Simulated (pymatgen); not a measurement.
# Two forms of Rb₂MgH₄ told apart by their powder lines

Rb₂MgH₄ is shown here in two structures: orthorhombic Pnma with a = 8.267 Å, b = 6.398 Å and c = 11.237 Å, and orthorhombic Cmcm with a = 8.228 Å, b = 10.492 Å and c = 8.809 Å; both cells were computed by DFT. Both patterns are computed, not measured: kinematic X-ray intensities for Co Kα₁ radiation (1.7890 Å) from 0° to 40°, with the atoms at rest and neutral spherical atoms. Lines under 2 % of the strongest are left out.

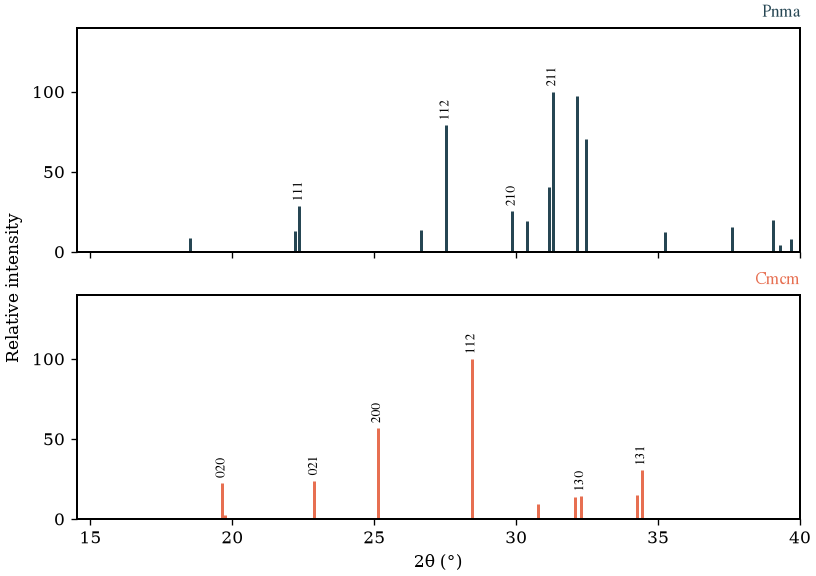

A line at 27.53° (79 %) points to Pnma: Cmcm has none within 0.6° of it. A line at 28.44° (100 %) points to Cmcm: Pnma has none within 0.6° of it. The Pnma form takes 21.2 Å³ an atom, the Cmcm form 27.2 Å³. The simulation doesn't tell which of the two is stable.

Cost of the run (pymatgen, X-ray powder pattern, Rb2MgH4): 1.2 s of wall time on 1 thread of Arm Neoverse V2, shared host.
